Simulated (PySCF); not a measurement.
**PBE/cc-pVTZ run of ClF (chlorine monofluoride)**

What is the energy change on altering one bond length of ClF (chlorine monofluoride) at PBE/cc-pVTZ? The job is set up through a Python script.

The results are computed with PySCF 2.14.0.

2 further runs of the same task are left out: 2 set aside as unsound or not needed.

**What was measured.**

From NIST CCCBDB, for the gas: dipole moment 0.88 D.

How close the calculation comes is told below.

### 1 The system as given

ClF has 2 atoms, charge 0, and is taken as a singlet. As SMILES, `FCl`. Geometry: relaxed at PBE0-D4/def2-TZVP.

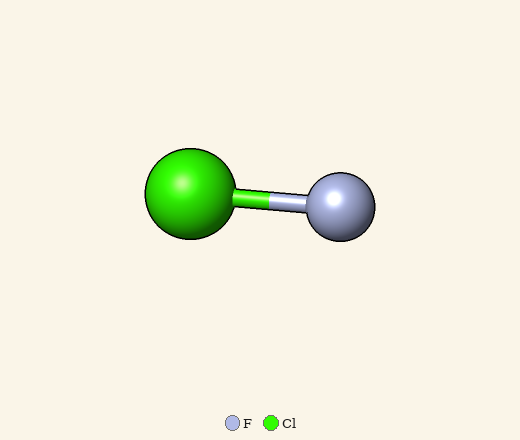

Viewed from a chosen angle; fluorine light blue, chlorine green.

### 2 A single-point energy at PBE/cc-pVTZ

Contents of input.py:

```python
# chlorine monofluoride
from pyscf import gto, dft

system = gto.Mole()
system.atom = '''
F      0.000000     0.000000     0.059130
Cl     0.000000     0.000000     3.119862
'''
system.spin = 0
system.basis = 'cc-pvtz'
system.unit = 'bohr'
system.verbose = 3
system.max_memory = 1860
system.build()

mf = dft.RKS(system, xc='pbe')
mf.conv_tol = 1e-10
mf.grids.level = 5
mf.kernel()
if not mf.converged:
    mf = mf.newton().run(mf.mo_coeff, mf.mo_occ)

energy = mf.e_tot
print('E(%s) = %.9f' % ('PBE', energy))
```

Command:

```sh
$ OMP_NUM_THREADS=1 python input.py
```

Log:

```text
converged SCF energy = -559.738769972597
E(PBE) = -559.738769973
```

Run time: 3.6 s. Hardware: 1 thread of Arm Neoverse V2, shared host; peak memory 0.3 GiB.

### 3 The distorted shape

Contents of input.py:

```python
from pyscf import gto, dft

mol = gto.Mole()
mol.atom = 'F -0.000000 -0.000000 -0.454640; Cl 0.000000 0.000000 1.650960'
mol.charge = 0
mol.verbose = 3
mol.max_memory = 1860
mol.basis = 'cc-pvtz'
mol.spin = 0
mol.build()

ks = dft.RKS(mol, xc='pbe')
ks.conv_tol = 1e-10
ks.grids.level = 5
ks.kernel()
if not ks.converged:
    ks = ks.newton().run(ks.mo_coeff, ks.mo_occ)

energy = ks.e_tot
print('Final energy', energy)
```

Command:

```sh
$ OMP_NUM_THREADS=1 python input.py
```

Log:

```text
converged SCF energy = -559.692809425597
Final energy -559.6928094255966
```

It took 3.9 s on 1 thread of Arm Neoverse V2, shared host; peak memory 0.3 GiB.

### 4 Results

Level: PBE/cc-pVTZ.

| quantity | value |
| --- | --- |
| first shape: total energy | -559.73877 Eh |
| first shape: dipole moment | 0.77 D |
| first shape: HOMO energy | -7.66 eV |
| first shape: LUMO energy | -4.11 eV |
| first shape: HOMO–LUMO gap | 3.55 eV |
| distorted shape: total energy | -559.69281 Eh |
| distorted shape: dipole moment | 1.59 D |
| distorted shape: HOMO energy | -8.67 eV |
| distorted shape: LUMO energy | -7.77 eV |
| distorted shape: HOMO–LUMO gap | 0.90 eV |
| energy change with the F1–Cl2 bond stretched from 1.620 to 2.106 Å | 1.251 eV |

In words: With the F1–Cl2 bond stretched from 1.620 to 2.106 Å the energy rises by 1.25 eV (121 kJ/mol). The first shape isn't relaxed at this level, so the change isn't measured from a minimum. Experiment gives 0.88 D for the dipole moment (NIST CCCBDB), so the computed value is 0.11 D (12 %) too low.
